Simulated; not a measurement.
**CH3 (doublet): correlated methods under varied settings at distance C1–H3 = 2.000 Å**

What do other methods and options give for CH3 (doublet) at this geometry, and how long do they take?

The runs use an electronic-structure code, Gaussian basis; the settings change from run to run.

14 further runs of the same task are left out: 11 that didn't finish, 3 set aside as unsound or not needed.

## Step 1: The system

The geometry derives from a PBE0/def2-TZVP stationary point (not a proven minimum). One bond is set to the value named and the two fragments are kept rigid.

4 atoms, charge 0, spin multiplicity 2.

Atoms are counted from 1 here; the program's logs count them from 0.

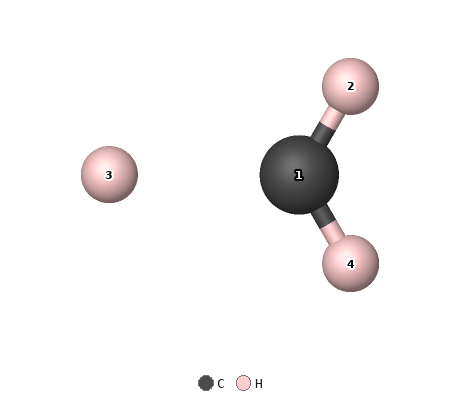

The geometry (carbon dark grey, hydrogen pink); atoms are numbered from 1 in the order of the file.

## Step 2: CCSD(T) on ROHF/6-31G*

File in.yaml:

```yaml
crystal:
  periodic: [false, false, false]
  atoms:
    - {symbol: C, position_ang: [0.031530, -0.053009, 0.000156]}
    - {symbol: H, position_ang: [1.111460, -0.038983, -0.000165]}
    - {symbol: H, position_ang: [-0.990880, 1.665902, -0.004907]}
    - {symbol: H, position_ang: [-0.496289, -0.995264, 0.003211]}
basis:
  gaussian: {orbitals: "6-31G*"}
magnetization: {spin_polarized: false, initial_magnetization: 1}
correlation: {method: ccsd_t, electrons: outside_noble_gas}
accuracy: high
scf: {omitted_lower_state_checks: [cluster_reference]}
```

The run is started by

```sh
> dft run in.yaml --threads 1 --pin off --events-out ev --progress --plain --max-ram 2393MiB
```

What it wrote, shortened:

```text
Functional definition: HF
  name "HF"
  cite "Fock, Z. Phys. 61, 126 (1930) doi:10.1007/BF01340294"
  parent pbe
[...]
420 factors; integrals over basis functions are off by at most 2.7e-9 eV
[...]
mean field -1071.73966504 eV, -39.3857062391 hartree, gradient 3.1e-8 eV, S^2 0.750000; 7 other end points of the search recorded, 0 dependent functions left out
1 core orbitals not correlated: weight in the atoms' cores, before any rotation towards them, 1.000 or more for the frozen orbitals, at most 0.000 for the correlated occupied ones
reference -1071.73966504 eV, -39.3857062391 hartree; 4, 3 occupied and 16, 17 virtual orbitals, 420 factors
second order -3.43810055 eV of doubles, -0.08065025 eV of singles
cycle   1  -4.07066473 eV  change   -5.5e-1 eV  update   9.3e-2
[...]
cycle  26  -4.60676643 eV  change  -3.5e-10 eV  update  6.1e-10
perturbative correction -0.16098177 eV, -0.0059159708 hartree
Total energy: -1076.50741324 eV, -39.5609177538 hartree
Checks for a lower state left out: cluster_reference
```

Run time: 0.54 s. Hardware: 1 thread of Arm Neoverse V1, shared host.

From the report: correlation -4.7677 eV; T1 0.047; largest double amplitude 0.28.

## Step 3: CASCI(1,2)/def2-mTZVP

Edit in.yaml of step 2 so:

```diff
@@ -8,6 +8,6 @@
 basis:
-  gaussian: {orbitals: "6-31G*"}
+  gaussian: {orbitals: def2-mTZVP}
 magnetization: {spin_polarized: false, initial_magnetization: 1}
-correlation: {method: ccsd_t, electrons: outside_noble_gas}
-accuracy: high
-scf: {omitted_lower_state_checks: [cluster_reference]}
+correlation: {active_space: {window: {electrons: 1, orbitals: 2}, fixed_orbitals: true}}
+scf: {lower_state_search: light}
+output: {forces: true}
```

Launched as before.

What it wrote, shortened:

```text
Functional definition: HF
  name "HF"
  cite "Fock, Z. Phys. 61, 126 (1930) doi:10.1007/BF01340294"
  parent pbe
[...]
284 factors; integrals over basis functions are off by at most 1.1e-3 eV
[...]
mean field -1072.10910665 eV, -39.3992829677 hartree, gradient 2.1e-6 eV, S^2 0.750000; 6 other end points of the search recorded, 0 dependent functions left out
reference -1072.10910665 eV, -39.3992829677 hartree; 5, 4 occupied and 23, 24 virtual orbitals, 284 factors
state -1072.10910665 eV, -39.3992829677 hartree
[...]
Total energy: -1072.10910665 eV, -39.3992829677 hartree
Atom 0 at     0.031530    -0.053009     0.000156 Å, force    -1.505280     2.530729    -0.007454 eV/Å
Atom 1 at     1.111460    -0.038983    -0.000165 Å, force    -0.420854     0.814053    -0.002414 eV/Å
Atom 2 at    -0.990880     1.665902    -0.004907 Å, force     2.440571    -4.103173     0.012086 eV/Å
Atom 3 at    -0.496289    -0.995264     0.003211 Å, force    -0.514436     0.758391    -0.002218 eV/Å
Dipole moment:     0.100804    -0.169476     0.000499 e Å
```

Wall time 0.21 s (1 thread of Arm Neoverse V1, shared host).

From the report: 1 determinant; active occupations 1.00, 0.00. With so small a space the active step adds no correlation: the energy is the mean field's.

## Step 4: NEVPT4(SD)(1,6)/6-31G

Edit in.yaml of step 3 so:

```diff
@@ -8,6 +8,4 @@
 basis:
-  gaussian: {orbitals: def2-mTZVP}
+  gaussian: {orbitals: 6-31G}
 magnetization: {spin_polarized: false, initial_magnetization: 1}
-correlation: {active_space: {window: {electrons: 1, orbitals: 2}, fixed_orbitals: true}}
-scf: {lower_state_search: light}
-output: {forces: true}
+correlation: {method: fic_nevpt4_sd, electrons: all, active_space: {window: {electrons: 1, orbitals: 6}}}
```

Same command.

What it wrote, shortened:

```text
Functional definition: HF
  name "HF"
  cite "Fock, Z. Phys. 61, 126 (1930) doi:10.1007/BF01340294"
  parent pbe
[...]
223 factors; integrals over basis functions are off by at most 2.9e-4 eV
[...]
mean field -1071.47088921 eV, -39.3758289095 hartree, gradient 2.9e-6 eV, S^2 0.750000; 7 other end points of the search recorded, 0 dependent functions left out
reference -1071.47088921 eV, -39.3758289095 hartree; 5, 4 occupied and 10, 11 virtual orbitals, 223 factors
state -1071.47088921 eV, -39.3758289095 hartree
state -1071.47088921 eV, -39.3758289095 hartree; corrected -1074.84107834 eV, -39.4996810754 hartree
state -1070.34258464 eV, -39.3343644813 hartree
state -1070.34258464 eV, -39.3343644813 hartree; corrected -1072.63984914 eV, -39.4187873944 hartree
state -1071.47088921 eV, -39.3758289095 hartree; corrected -1074.84107834 eV, -39.4996810754 hartree
WARN: 5 active orbitals are nearly empty or full. The corrections depend on them more than the energy does, and are more stable in an active space without them
Total energy: -1074.84107834 eV, -39.4996810754 hartree
```

Wall time 0.96 s (1 thread of Arm Neoverse V1, shared host).

From the report: 2 determinants; active occupations 1.00, 0.00, 0.00, 0.00, 0.00, 0.00. The report marks this result as in doubt.

## Step 5: CCSD(T) on ROHF/6-31G

Edit in.yaml of step 4 so:

```diff
@@ -10,2 +10,3 @@
 magnetization: {spin_polarized: false, initial_magnetization: 1}
-correlation: {method: fic_nevpt4_sd, electrons: all, active_space: {window: {electrons: 1, orbitals: 6}}}
+correlation: {method: ccsd_t, electrons: valence, diis_vectors: 1}
+scf: {lower_state_search: off}
```

Launched as before.

What it wrote, shortened:

```text
Functional definition: HF
  name "HF"
  cite "Fock, Z. Phys. 61, 126 (1930) doi:10.1007/BF01340294"
  parent pbe
[...]
223 factors; integrals over basis functions are off by at most 2.9e-4 eV
[...]
mean field -1071.47088921 eV, -39.3758289095 hartree, gradient 2.9e-6 eV, S^2 0.750000; 0 other end points of the search recorded, 0 dependent functions left out
1 core orbitals not correlated: weight in the atoms' cores, before any rotation towards them, 1.000 or more for the frozen orbitals, at most 0.000 for the correlated occupied ones
reference -1071.47088921 eV, -39.3758289095 hartree; 4, 3 occupied and 10, 11 virtual orbitals, 223 factors
second order -2.57945621 eV of doubles, -0.04950361 eV of singles
cycle   1  -3.16303239 eV  change   -5.3e-1 eV  update   9.2e-2
[...]
cycle  33  -3.75093567 eV  change    5.8e-6 eV  update   2.6e-6
perturbative correction -0.10189049 eV, -0.0037444064 hartree
Total energy: -1075.32371537 eV, -39.5174176594 hartree
Checks for a lower state left out: stability, starts, cluster_reference, orbital_swaps, neighbouring_geometries, increment
```

It took 0.24 s on 1 thread of Arm Neoverse V1, shared host.

From the report: correlation -3.8528 eV; T1 0.048; largest double amplitude 0.29.

## Step 6: MRCISD+Q(3,2)/STO-3G

Edit in.yaml of step 5 so:

```diff
@@ -8,5 +8,4 @@
 basis:
-  gaussian: {orbitals: 6-31G}
+  gaussian: {orbitals: STO-3G}
 magnetization: {spin_polarized: false, initial_magnetization: 1}
-correlation: {method: ccsd_t, electrons: valence, diis_vectors: 1}
-scf: {lower_state_search: off}
+correlation: {method: fic_mrcisd_q, electrons: valence, active_space: {window: {electrons: 3, orbitals: 2}}}
```

The command is unchanged.

What it wrote, shortened:

```text
Functional definition: HF
  name "HF"
  cite "Fock, Z. Phys. 61, 126 (1930) doi:10.1007/BF01340294"
  parent pbe
[...]
100 factors; integrals over basis functions are off by at most 9.0e-6 eV
[...]
mean field -1056.60517389 eV, -38.8295239476 hartree, gradient 9.0e-6 eV, S^2 0.750000; 7 other end points of the search recorded, 0 dependent functions left out
reference -1056.60517389 eV, -38.8295239476 hartree; 5, 4 occupied and 3, 4 virtual orbitals, 100 factors
state -1056.60517389 eV, -38.8295239476 hartree
contracted CI cycle   1: correlation 0.00000000 eV, 0.0000000000 hartree, residual 9.88e0 eV
contracted CI cycle   2: correlation -3.15088585 eV, -0.1157929193 hartree, residual 3.84e0 eV
contracted CI cycle   3: correlation -3.72908142 eV, -0.1370412146 hartree, residual 1.05e0 eV
contracted CI cycle   4: correlation -3.76577624 eV, -0.1383897243 hartree, residual 2.48e-1 eV
[...]
contracted CI cycle   2: correlation -1.31207013 eV, -0.0482176878 hartree, residual 1.56e0 eV
contracted CI cycle   3: correlation -1.41350061 eV, -0.0519451893 hartree, residual 9.92e-1 eV
contracted CI cycle   4: correlation -1.47291774 eV, -0.0541287286 hartree, residual 7.95e-1 eV
contracted CI cycle   5: correlation -1.50489361 eV, -0.0553038200 hartree, residual 3.73e-1 eV
contracted CI cycle   6: correlation -1.50837078 eV, -0.0554316039 hartree, residual 6.58e-2 eV
contracted CI cycle   7: correlation -1.50849914 eV, -0.0554363211 hartree, residual 1.52e-2 eV
contracted CI cycle   8: correlation -1.50850682 eV, -0.0554366031 hartree, residual 3.44e-3 eV
contracted CI cycle   9: correlation -1.50850719 eV, -0.0554366168 hartree, residual 6.91e-4 eV
state -1056.14230679 eV, -38.8125138956 hartree; corrected -1057.77220437 eV, -38.8724115270 hartree
state -1056.60517389 eV, -38.8295239476 hartree; corrected -1061.32376468 eV, -39.0029289610 hartree
WARN: 1 active orbitals are nearly empty or full. The corrections depend on them more than the energy does, and are more stable in an active space without them
Total energy: -1061.32376468 eV, -39.0029289610 hartree
```

Run time: 0.36 s. Hardware: 1 thread of Arm Neoverse V1, shared host.

From the report: 1 determinant; active occupations 2.00, 1.00. The report marks this result as in doubt.

## Step 7: CCSD(T)/def2-TZVP

File in.yaml:

```yaml
crystal:
  periodic: [false, false, false]
  atoms:
    - {symbol: C, position_ang: [0.031530, -0.053009, 0.000156]}
    - {symbol: H, position_ang: [1.111460, -0.038983, -0.000165]}
    - {symbol: H, position_ang: [-0.990880, 1.665902, -0.004907]}
    - {symbol: H, position_ang: [-0.496289, -0.995264, 0.003211]}
basis:
  gaussian: {orbitals: def2-TZVP}
magnetization: {spin_polarized: true, initial_magnetization: 1}
hamiltonian: {xc: {name: PBE0}}
correlation: {method: ccsd_t, electrons: outside_noble_gas}
scf: {omitted_lower_state_checks: [cluster_reference]}
```

Launched as before.

What it wrote, shortened:

```text
Functional definition: PBE0
  name "PBE0"
  cite "Adamo & Barone, J. Chem. Phys. 110, 6158 (1999) doi:10.1063/1.478522"
  cite "Perdew, Burke & Ernzerhof, Phys. Rev. Lett. 77, 3865 (1996) doi:10.1103/PhysRevLett.77.3865"
  parent pbe
[...]
346 factors; integrals over basis functions are off by at most 2.2e-3 eV
[...]
mean field -1079.06435848 eV, -39.6548837581 hartree, gradient 8.1e-6 eV, S^2 1.035127; 1 other end points of the search recorded, 0 dependent functions left out
1 core orbitals not correlated: weight in the atoms' cores, before any rotation towards them, 1.000 or more for the frozen orbitals, at most 0.000 for the correlated occupied ones
reference -1072.96051330 eV, -39.4305715849 hartree; 4, 3 occupied and 44, 45 virtual orbitals, 346 factors
second order -4.00494786 eV of doubles, -0.18389804 eV of singles
cycle   1  -4.49619169 eV  change   -3.0e-1 eV  update   6.0e-2
[...]
cycle  13  -4.86012606 eV  change    1.9e-6 eV  update   7.1e-6
perturbative correction -0.20925440 eV, -0.0076899573 hartree
Total energy: -1078.02989376 eV, -39.6168678807 hartree
Checks for a lower state left out: cluster_reference
```

Wall time 2 s (1 thread of Arm Neoverse V1, shared host).

From the report: ⟨S²⟩ of the determinant 1.035 (pure doublet: 0.75); correlation -5.0694 eV; T1 0.029; largest double amplitude 0.21. The orbitals are Kohn-Sham ones, so correlation energy and T1 don't compare with those on Hartree-Fock orbitals.

## Step 8: The runs in one table

Where basis and cores are those of an earlier FCI/6-31G run (-1075.3408 eV), and the state is the same kind, the miss against it is given. † marks a result that the program doubts.

| level | correlated | functions | energy (eV) | from FCI (meV) | time |
| --- | --- | --- | --- | --- | --- |
| CCSD(T) on ROHF/6-31G* | outside noble gas | 21 | -1076.5074 |  | 0.54 s |
| CASCI(1,2)/def2-mTZVP |  | 28 | -1072.1091 |  | 0.21 s |
| NEVPT4(SD)(1,6)/6-31G † | all | 15 | -1074.8411 |  | 0.96 s |
| CCSD(T) on ROHF/6-31G | valence | 15 | -1075.3237 | 17.1 | 0.24 s |
| MRCISD+Q(3,2)/STO-3G † | valence | 8 | -1061.3238 |  | 0.36 s |
| CCSD(T)/def2-TZVP (on PBE0 orbitals) | outside noble gas | 49 | -1078.0299 |  | 2 s |

## Step 9: What came out

| quantity | value |
| --- | --- |
| runs | 6 |
| quickest | CASCI(1,2)/def2-mTZVP, 0.21 s |
| slowest | CCSD(T)/def2-TZVP (on PBE0 orbitals), 2 s |

In words: Total energies in different bases, with other cores or another treatment of relativity can't be set against each other. CCSD(T)/def2-TZVP (on PBE0 orbitals) took 9 times as long as CASCI(1,2)/def2-mTZVP; the jobs differ in more than the method.
